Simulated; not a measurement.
## Single-point calculation, with input and output: CH$_{3}$BSSi

- system: CH$_{3}$BSSi
- method: RKS B3LYP-D4/def2-TZVPP

The geometry comes from this level: PBE0-D4/def2-TZVP.

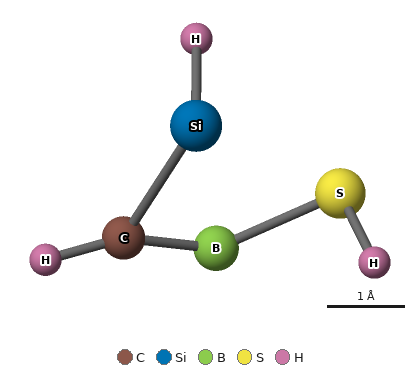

Figure 1. The structure as given in the input (ball-and-stick view, seen on its broad side). Bond lengths as drawn: B–C 1.35 Å, B–S 1.78 Å, C–H 1.07 Å, C–Si 2.01 Å, H–S 1.35 Å and H–Si 1.53 Å.

Results in brief

| quantity | value |
| --- | --- |
| outcome | converged |
| total energy | −20475.1244 eV |
| mean-field energy | −20474.7968 eV |
| dispersion energy | −0.3276 eV |
| SCF solution under orbital rotations | stable |
| hardware | 2 threads of Intel Xeon, 15 GiB of memory available, shared host |
| wall time | 1.9 s (CPU time 3.7 s) |
| peak memory | 0.33 GiB |

Input
```yaml
crystal:
  periodic: [false, false, false]
  atoms:
    - {symbol: C, position_ang: [1.153051, -0.560531, 0.113535]}
    - {symbol: Si, position_ang: [0.300516, 1.155126, -0.498173]}
    - {symbol: B, position_ang: [-0.117817, -0.882600, 0.422236]}
    - {symbol: S, position_ang: [-1.708760, -0.124479, 0.166883]}
    - {symbol: H, position_ang: [-1.962178, -0.665535, -1.040898]}
    - {symbol: H, position_ang: [0.080771, 1.870835, 0.836433]}
    - {symbol: H, position_ang: [2.199898, -0.759157, -0.014884]}
basis:
  gaussian: {orbitals: def2-TZVPP}
hamiltonian: {xc: {name: B3LYP}, dispersion: d4}
```

Launched with:
```bash
dft run in.yaml --threads 2 --pin off --events-out ev --progress --plain --max-ram 4352MiB
```

The program's output
```
Functional definition: B3LYP
  name "B3LYP"
  cite "Stephens, Devlin, Chabalowski & Frisch, J. Phys. Chem. 98, 11623 (1994) doi:10.1021/j100096a001"
  cite "Becke, Phys. Rev. A 38, 3098 (1988) doi:10.1103/PhysRevA.38.3098"
  cite "Lee, Yang & Parr, Phys. Rev. B 37, 785 (1988) doi:10.1103/PhysRevB.37.785"
  cite "Vosko, Wilk & Nusair, Can. J. Phys. 58, 1200 (1980) doi:10.1139/p80-159"
  parameter a0 = 0.2
  parameter ax = 0.72
  parameter ac = 0.81
  exchange = (1 - a0 - ax)*slater_x + ax*b88_x + a0*exact_x
  correlation = (1 - ac)*vwn_rpa_c + ac*lyp_c
1113 factors; their error is unknown
mean field evaluation 1: about -20462.9855 eV, gradient 6.8e1 eV
mean field evaluation 2: about -20400.7939 eV, gradient 1.3e2 eV
mean field evaluation 4: about -20474.2962 eV, gradient 1.4e1 eV
mean field evaluation 8: about -20474.7805 eV, gradient 1.5e-1 eV
mean field evaluation 16: about -20474.7966 eV, gradient 2.0e-4 eV
mean field -20474.79657053 eV, -752.4348956514 hartree, gradient 4.6e-5 eV, S^2 0.000000; 0 other end points of the search recorded, 0 dependent functions left out
reference -20474.79680650 eV, -752.4349043230 hartree; 22, 22 occupied and 166, 166 virtual orbitals, 1113 factors
Total energy: -20475.12442778 eV, -752.4469441830 hartree
```
